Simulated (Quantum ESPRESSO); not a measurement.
# Band structure of SiC

SiC (space group P6₃mc, No. 186); a = 3.074 Å and c = 5.045 Å. These bands were calculated in Quantum ESPRESSO with the PBE functional (a plane-wave cutoff of 1007 eV). Dots are the computed points. Zero is the top of the valence band.

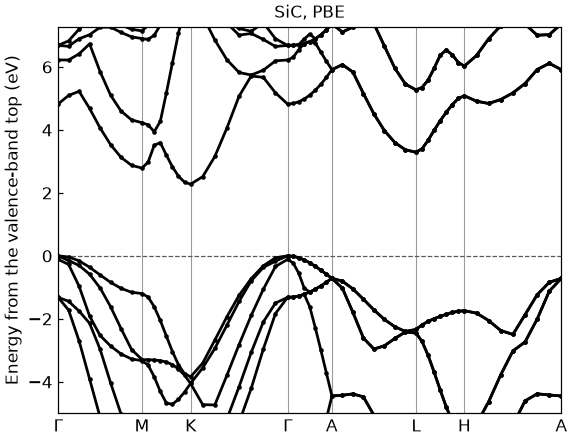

On the lines shown, the highest filled state is at Γ, the lowest empty one at K. That makes an indirect gap of 2.28 eV. Vertical transitions start at 3.99 eV, at M. Gaps from PBE tend to fall short of measured ones, often by a third or more.

```
point  highest filled (eV)  lowest empty (eV)  difference (eV)
    Γ                 0.00               4.82             4.82
    M                −1.20               2.79             3.99
    K                −3.84               2.28             6.12
    A                −0.71               5.91             6.63
    L                −2.34               3.29             5.63
    H                −1.74               5.08             6.82
```

Measured cost of this study's runs, whether or not they are used above (Quantum ESPRESSO's pw.x, PBE, SiC, 4 atoms, cutoff 74 Ry), all on 4 MPI ranks of Arm Neoverse V1, shared host:

| run | k-mesh | wall time |
| --- | --- | --- |
| SCF | 6×6×4 | 5.1 s |
| bands at fixed density | – | 4.6 s |

Each time is that of one step. Some steps read the files of earlier runs, which need not all be listed here.

[This study's Quantum ESPRESSO runs used version 7.5.]
